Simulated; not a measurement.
## NiH (Fm-3m): relaxing the cell for a phonon run

Wanted: the relaxed cell of NiH (Fm-3m).

Main program and level: unnamed code; DFT PBEsol, scalar-relativistic, plane waves, PAW; PAW set soft_1.

## 1. Starting point

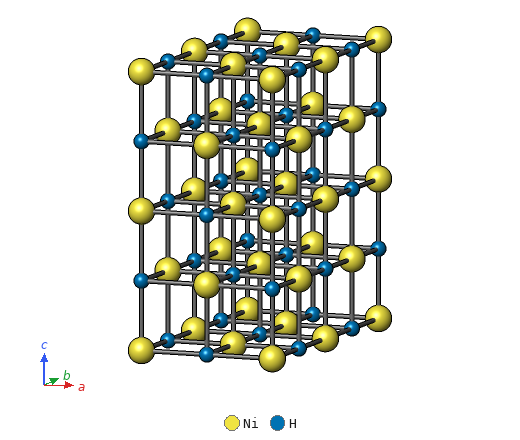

The starting structure, seen slightly off an axis (nickel yellow, hydrogen blue). 1×2×2 cells are drawn. This picture shows the conventional cell, with its axes. Some periodic images of atoms are drawn too.

## 2. Probe on a coarse mesh

First a cheap look: the gap decides the mesh and the occupations, the pressure tells how far the cell has to move.

The input, input.yaml:

```yaml
crystal:
  lattice:
    - [0.0, 1.8386712457, 1.8386712457]
    - [1.8386712457, 0.0, 1.8386712457]
    - [1.8386712457, 1.8386712457, 0.0]
  atoms:
    - { symbol: Ni, position: [0.0, 0.0, 0.0] }
    - { symbol: H, position: [0.5, 0.5, 0.5] }
kpoints:
  mp_grid: { grid: [8, 8, 8] }
hamiltonian:
  xc: pbesol
  pseudopotentials: { kind: paw, paw: { folder: soft_1 }, xc_functional: pbe }
scf:
  occupations: { method: gaussian, width: 0.1 }
output:
  forces: true
  stress: true
  eigenvalues: true
```

On the command line:

```console
dft run input.yaml --threads 4 --pin off --max-ram 10240MiB --backend cpu --events-out ev --progress --plain --runs-dir out
```

Numbers of over 12 decimals in the logs are rounded to 6 here.

Log:

```text
Engine: dft, aarch64-unknown-linux-gnu
Pseudopotentials: kind: paw
Pseudopotential: Ni, paw, valence charge 18, recommended cutoff 420 eV (normal), soft_1/Ni.paw
Pseudopotential: H, paw, valence charge 1, recommended cutoff 420 eV (normal), soft_1/H.paw
Functional definition: PBEsol
  exchange = pbesol_x
  correlation = pbesol_c
Crystal: 2 atoms, lattice volume = 12.432 Å³
[...]
--- Band table (eV; the first three rows and the last of 29) ---
  k-point 0: bands = [... 6 lower, 14.9981, 14.9981, 15.8656, 15.8656, 32.0996, 38.1712, 38.3012, 38.3012]
  k-point 1: bands = [... 6 lower, 15.0994, 15.0994, 15.8132, 15.8132, 29.7140, 35.6831, 37.9347, 37.9347]
  k-point 2: bands = [... 6 lower, 15.0854, 15.0854, 15.9763, 15.9763, 25.6060, 32.7199, 37.4868, 37.4868]
  k-point 28: bands = [... 6 lower, 14.1287, 15.6277, 16.8376, 20.3629, 22.4534, 22.4534, 24.9357, 39.8695]
[key lines of the parts left out:]
SCF converged after 6 iterations
Free energy (F): -5820.860848 eV
Fermi energy:    17.177178 eV
P = ⅓ Tr σ = -0.9952 GPa (-9.952 kbar)
```

It took 0.35 s on 4 threads of Arm Neoverse V1, shared host; peak memory 0.25 GiB.

This run has no spin polarisation, although Ni can carry a moment.

Numbers from this step:

* pressure: -0.9952 GPa
* volume per atom: 6.216 Å³
* gap on the k-mesh: 0 eV

The coarse mesh shows no gap and a pressure of -1.0 GPa.

## 3. Bringing the structure to rest

Harmonic phonons are second derivatives at a point where the forces vanish, and they are wanted at zero stress, so atoms and cell are relaxed first.

Changes to input.yaml since step 2:

```diff
@@ -9,3 +9,3 @@
 kpoints:
-  mp_grid: { grid: [8, 8, 8] }
+  mp_grid: { grid: [20, 20, 20] }
 hamiltonian:
@@ -19 +19,10 @@
   eigenvalues: true
+  write_density: true
+  write_potential: true
+  elf: true
+  volumetric_format: npy
+relax:
+  adjacent_minimum: "off"
+  f_tol: 0.005
+  max_steps: 80
+  cell: { stress_tol: 0.05 }
```

Log:

```text
[...]
Crystal: 2 atoms, lattice volume = 12.432 Å³
Basis set: ecut = 420 eV, 259 PW (Γ), exchange–correlation on 36×36×36 points (8 copies of the dense FFT grid, shifted against one another)
Bands: 14, of which v1, the nominal top of the filled ones, is band 10 counted from 1 (9 counted from 0)
Symmetry: 48 space group operations
[...]
k-points: 256 of 8000
[...]
SCF iter   1: F=—  HF=-5820.898422 eV  |F-HF|=—  |Δ(HF+E_count)|=         —  Δρ=2.44e-2  dr2=4.49e-2  ethr=3.10e-3  ⟨swp⟩=3.5  Hψ=15864  notcnv=0
[...]
SCF iter   6: F=-5820.863930 eV  HF=-5820.863930 eV  |F-HF|=1.94e-10  |Δ(HF+E_count)|=   2.91e-8  Δρ=2.32e-6  dr2=4.36e-10  ethr=2.13e-10  ⟨swp⟩=9.7  Hψ=24372  notcnv=0
SCF 1 converged in 6 iterations: F = -5820.863930 eV  dr2 = 4.36e-10
[...]
relax step   1: F+E_penalty+E_count = -5820.86393049 eV  Δ(F+E_penalty+E_count) = +0.000e0 eV  max|allowed force component| = 2.892e-30 eV/Å  Δτ_max = 0.0000 Å  P = -1.280 GPa  Ω = 12.432 Å³  (6 SCF iters, dr2 threshold 1.00e-7 eV, accepted)
Crystal: 2 atoms, lattice volume = 12.389 Å³
[...]
iter 1 solved again at ethr=2.21e-7 eV; its pass at ethr=3.10e-3 eV (dr2=4.20e-5 eV) is discarded
[...]
SCF iter   6: F=-5820.864220 eV  HF=-5820.864220 eV  |F-HF|=1.82e-12  |Δ(HF+E_count)|=  2.73e-12  Δρ=7.02e-8  dr2=2.84e-13  ethr=1.00e-12  ⟨swp⟩=4.8  Hψ=16293  notcnv=0
SCF 2 converged in 6 iterations: F = -5820.864220 eV  dr2 = 2.84e-13
relax step   2: F+E_penalty+E_count = -5820.86422040 eV  Δ(F+E_penalty+E_count) = -2.899e-4 eV  max|allowed force component| = 3.451e-31 eV/Å  Δτ_max = 0.0000 Å  P = -0.518 GPa  Ω = 12.389 Å³  energy of the carried Pulay correction = +4.884e-5 eV  (6 SCF iters, dr2 threshold 2.00e-7 eV, accepted)
Crystal: 2 atoms, lattice volume = 12.360 Å³
[...]
SCF iter   6: F=-5820.864300 eV  HF=-5820.864300 eV  |F-HF|=9.09e-13  |Δ(HF+E_count)|=  2.73e-12  Δρ=5.04e-8  dr2=1.45e-13  ethr=1.00e-12  ⟨swp⟩=4.5  Hψ=15878  notcnv=0
SCF 3 converged in 6 iterations: F = -5820.864300 eV  dr2 = 1.45e-13
relax step   3: F+E_penalty+E_count = -5820.86430022 eV  Δ(F+E_penalty+E_count) = -7.982e-5 eV  max|allowed force component| = 2.136e-31 eV/Å  Δτ_max = 0.0000 Å  P = +0.005 GPa  Ω = 12.360 Å³  energy of the carried Pulay correction = +8.200e-5 eV  (6 SCF iters, dr2 threshold 2.00e-7 eV, accepted)
[...]
SCF iter   8: F=-5820.864224 eV  HF=-5820.864224 eV  |F-HF|=0.00e0  |Δ(HF+E_count)|=  9.09e-13  Δρ=7.29e-11  dr2=1.05e-19  ethr=1.00e-12  ⟨swp⟩=2.3  Hψ=10943  notcnv=0
SCF 4 converged in 8 iterations: F = -5820.864224 eV  dr2 = 1.05e-19
relax step   4: F+E_penalty+E_count = -5820.86422371 eV  Δ(F+E_penalty+E_count) = +7.651e-5 eV  max|allowed force component| = 2.301e-31 eV/Å  Δτ_max = 0.0000 Å  P = +0.004 GPa  Ω = 12.360 Å³  stress off target by 4.35e-3 GPa  SCF on the basis re-selected at this cell (its energy is not comparable with the rows above)  (8 SCF iters)
basis re-selected at this cell: Δ(F+E_penalty+E_count) = +7.651e-5 eV, ΔP = -0.001 GPa vs the last step (what re-selecting the basis moved, of the pressure what is left beyond the Pulay correction that the steps carried, after the strain that the cell walked since its last selection, with what the two solves' SCF thresholds leave and, on support functions, any second-order correction that the steps lacked; it is no m [...]
SCF converged after 8 iterations
Free energy (F): -5820.864224 eV
[...]
Internal energy: -5820.861219 eV  (E = F + TS)
E sigma→0 (E₀):  -5820.862721 eV
Entropy (-TS):   -0.003005 eV (-1.503 meV/atom)
Fermi energy:    17.214193 eV
[...]
--- Stress (GPa, compression-positive) ---
        0.004351       0.000000       0.000000
        0.000000       0.004351      -0.000000
        0.000000      -0.000000       0.004351
  P = ⅓ Tr σ = 0.0044 GPa (0.044 kbar)
--- Band table (eV; the first three rows and the last of 256) ---
  k-point 0: bands = [... 6 lower, 15.0949, 15.0949, 15.9680, 15.9680, 32.2918, 38.3397, 38.4936, 38.4936]
  k-point 1: bands = [... 6 lower, 15.1150, 15.1150, 15.9556, 15.9556, 31.8224, 37.7587, 38.4203, 38.4203]
  k-point 2: bands = [... 6 lower, 15.1670, 15.1670, 15.9271, 15.9271, 30.6366, 36.5206, 38.2381, 38.2381]
  k-point 255: bands = [... 6 lower, 14.2210, 15.7288, 16.9488, 20.4991, 22.5957, 22.5957, 25.1052, 40.0967]
--- Relaxed structure (3 steps of the walk, 3 accepted, 1 SCFs on fresh bases) ---
  F+E_penalty+E_count = -5820.86422371 eV   max|allowed force component| = 2.301e-31 eV/Å   (the final SCF, on the basis selected at the relaxed cell)
  cell:  # Å, volume = 12.3601 Å³
    - [0, 1.835116, 1.835116]
    - [1.835116, 0, 1.835116]
    - [1.835116, 1.835116, 0]
  atoms:
    - { symbol: Ni, position: [0, 0, 0] }
    - { symbol: H, position: [0.5, 0.5, 0.5] }
```

It took 4.1 s on 4 threads; peak memory 0.34 GiB.

Relaxation path:

| step | energy less that of the first step (eV) | largest force component (eV/Å) | pressure (GPa) | volume (Å³) |
| --- | --- | --- | --- | --- |
| 1 | 0.0000 | 0.0000 | -1.28 | 12.43 |
| 2 | -0.0003 | 0.0000 | -0.52 | 12.39 |
| 3 | -0.0004 | 0.0000 | 0.01 | 12.36 |
| 4* | -0.0003 | 0.0000 | 0.00 | 12.36 |

Relaxation steps marked * repeat the geometry before them on a plane-wave basis chosen anew for their cell, so energy and pressure can jump there.

Forces are held to the 48 operations that the run works with; a distortion that breaks them can't arise in this run.

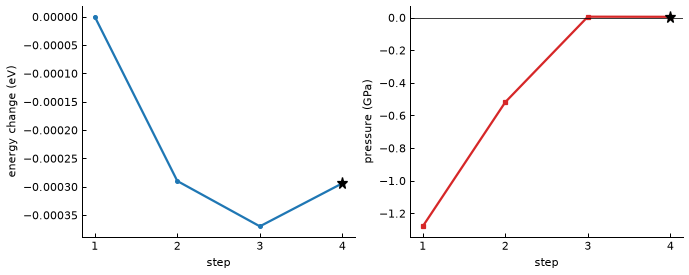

Energy and pressure along the relaxation. Stars mark steps on a basis chosen anew.

| conventional cell, symmetrised | before | after | change |
| --- | --- | --- | --- |
| a (Å) | 3.677 | 3.670 | -0.2 % |
| b (Å) | 3.677 | 3.670 | -0.2 % |
| c (Å) | 3.677 | 3.670 | -0.2 % |
| volume (Å³/atom) | 6.22 | 6.18 | -0.6 % |

The relaxed structure:

```xyz
2
Lattice="0.0000 1.8351 1.8351 1.8351 0.0000 1.8351 1.8351 1.8351 0.0000" Properties=species:S:1:pos:R:3 pbc="T T T"
Ni    0.0000    0.0000    0.0000
H     1.8351    1.8351    1.8351
```

This step gave:

- pressure: 0.004351 GPa
- volume per atom: 6.180 Å³

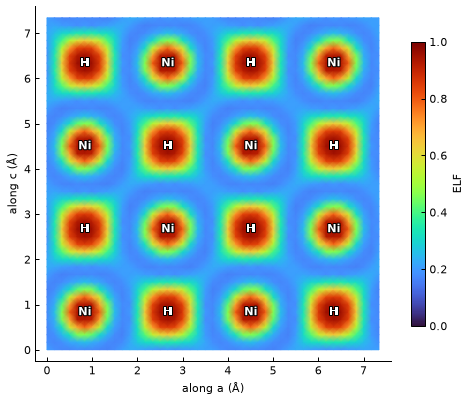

ELF in the ac plane of the conventional cell at fractional y = 0.000, with atoms of Ni and H within 0.2 Å of it. It is the smooth field of the valence electrons, not physical close to the nuclei. The map starts off the cell's origin, so that atoms lie inside it.

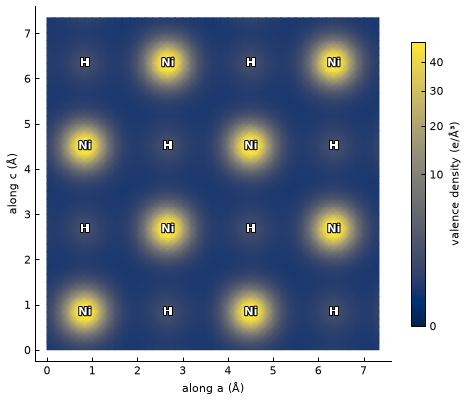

Valence density in the ac plane of the conventional cell at fractional y = 0.000, with atoms of Ni and H within 0.2 Å of it. It is the smooth field of the valence electrons, not physical close to the nuclei. The map starts off the cell's origin, so that atoms lie inside it. The colour scale is stretched toward low values.

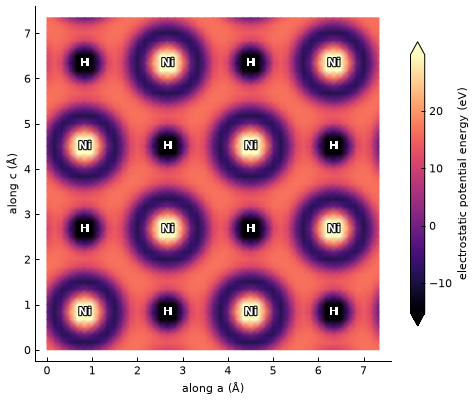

Electrostatic potential energy in the ac plane of the conventional cell at fractional y = 0.000, with atoms of Ni and H within 0.2 Å of it. With pseudopotentials it is smooth inside the atoms' cores, unlike the true potential. The map starts off the cell's origin, so that atoms lie inside it.

In this step the volume went from 6.22 to 6.18 Å³/atom.

## 4. Tight relaxation

Phonons need a cell at rest on their own settings, so the relaxation is repeated with tight tolerances on forces and stress on the k mesh and occupations of the first response run.

input.yaml, the sections that differ from step 3:

```yaml
crystal:
  lattice:
    - [0.0, 1.8351164165, 1.8351164165]
    - [1.8351164165, 0.0, 1.8351164165]
    - [1.8351164165, 1.8351164165, 0.0]
  atoms:
    - { symbol: Ni, position: [0.0, 0.0, 0.0] }
    - { symbol: H, position: [0.5, 0.5, 0.5] }
scf:
  occupations: { method: methfessel_paxton, width: 0.2 }
output:
  forces: true
  stress: true
  eigenvalues: true
relax:
  adjacent_minimum: "off"
  f_tol: 0.001
  max_steps: 60
  cell: { stress_tol: 0.01 }
# kpoints, hamiltonian: as in step 3
```

Log:

```text
[...]
Crystal: 2 atoms, lattice volume = 12.360 Å³
Basis set: ecut = 420 eV, 259 PW (Γ), exchange–correlation on 36×36×36 points (8 copies of the dense FFT grid, shifted against one another)
Bands: 14, of which v1, the nominal top of the filled ones, is band 10 counted from 1 (9 counted from 0)
[... 1 set-up line as in the run before ...]
[...]
k-points: 256 of 8000
[...]
k-point 255: bands = [... 6 lower, 14.2270, 15.7351, 16.9565, 20.5061, 22.6027, 22.6027, 25.1129, 40.1064]
--- Relaxed structure (3 steps of the walk, 3 accepted, 1 SCFs on fresh bases) ---
[...]
cell:  # Å, volume = 12.3570 Å³
    - [0, 1.834966, 1.834966]
    - [1.834966, 0, 1.834966]
    - [1.834966, 1.834966, 0]
  atoms:
    - { symbol: Ni, position: [0, 0, 0] }
    - { symbol: H, position: [0.5, 0.5, 0.5] }
[key lines of the parts left out:]
SCF converged after 4 iterations
Free energy (F): -5820.861642 eV
Fermi energy:    17.208885 eV
P = ⅓ Tr σ = 0.0013 GPa (0.013 kbar)
```

It took 3.5 s on 4 threads; peak memory 0.34 GiB.

Little changed from the start: no atom moved by 0.005 Å and no cell edge by 0.1 %.

This step gave:

```
pressure        : 0.001346 GPa
volume per atom : 6.179 Å³
```

The forces vanish by symmetry and the pressure is 0.001 GPa, within the tolerances set. The cell now holds 6.18 Å³/atom.

## 5. Summary of results

```json
{
  "space group after relaxation (within 0.01 Å)": "Fm-3m",
  "lattice constant a": "3.670 Å",
  "lattice constant b": "3.670 Å",
  "lattice constant c": "3.670 Å",
  "volume per atom": "6.18 Å³"
}
```

The forces vanish by symmetry and the pressure is 0.001 GPa, within the tolerances set. The cell now holds 6.18 Å³/atom. The relaxation keeps the symmetry of its start, so it says nothing on stability against lower symmetry. The runs are without spin polarisation, although the cell has an odd electron count. The PAW files were made for PBE and serve the other functionals too.

[Logs are printed without paths, hosts, clocks, repeated set-up lines and the standing remarks that a program may print on its own settings, such as how far it seeks lower states.]

[Hosts, paths, dates, database ids (printed as entryN), source tags and the programs' standing remarks are cut or masked in the printed files.]
